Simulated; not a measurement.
# Charge states of V_Ba in BaH₂

A Ba vacancy (V_Ba) in BaH₂ (Pnma), in a supercell of 96 atoms. The energies are r²SCAN results of an electronic-structure code, at geometries from PBEsol. Formation energies are given with chemical potentials of the pure elements. For Ba this is the Ba-rich limit, where the defect costs the most; under H-rich conditions every energy is 1.89 eV lower. The solid line is the lowest formation energy, dotted lines continue each charge state, and the slope is the charge.

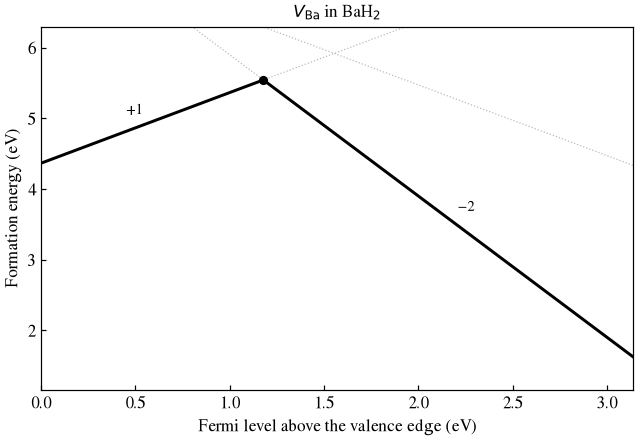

## Exercises

1. Which charge state is the lowest with the Fermi level 1.9 eV above the valence edge, and what does the defect cost there?
2. Where is the level ε(+1/−2)?
3. Does it act as a donor or an acceptor when the Fermi level is in the middle of the gap?

## Answers

1. −2, at 4.10 eV.
2. 1.18 eV above the valence edge, which is 1.96 eV below the conduction edge.
3. As an acceptor: it is negatively charged.

Charge states from +1 to −2 were run. Charged states carry corrections for the periodic images and the potential's zero, of up to 1.16 eV. The gap is 3.14 eV in r²SCAN, as a rule still less than the measured one.

Unless a measurement is named, the values are calculated.

Wall times in the study that this comes from, which may hold more runs than are used here, all on 4 threads of Arm Neoverse V2, shared host:

| run | level | formula | atoms | charge | k-mesh | cutoff | runs | wall time |
| --- | --- | --- | --- | --- | --- | --- | --- | --- |
| SCF | r2SCAN | Ba31H64 | 95 | -2 | 1×1×1 | 500 eV | 1 | 56 s |
| SCF | r2SCAN, spin-polarised | Ba31H64 | 95 | -1 | 1×1×1 | 500 eV | 1 | 3.2 min |
| SCF | r2SCAN | Ba31H64 | 95 | 0 | 1×1×1 | 500 eV | 1 | 56 s |
| SCF | r2SCAN, spin-polarised | Ba31H64 | 95 | 0 | 1×1×1 | 500 eV | 1 | 3.1 min |
| SCF | r2SCAN, spin-polarised | Ba31H64 | 95 | +1 | 1×1×1 | 500 eV | 2 | 3.5 to 3.6 min each |
| SCF | r2SCAN | BaH2 | 24 | 0 | 2×1×2 | 500 eV | 1 | 8.3 s |
| SCF and bands | r2SCAN | BaH2 | 12 | 0 | 4×7×4 | 500 eV | 1 | 1.7 min |
| place-levels (post-processing) | r2SCAN | Ba31H64 | 95 | 0 | – | – | 1 | 0.43 s |

Each time is that of one step. Some steps read the files of earlier runs, which need not all be listed here.
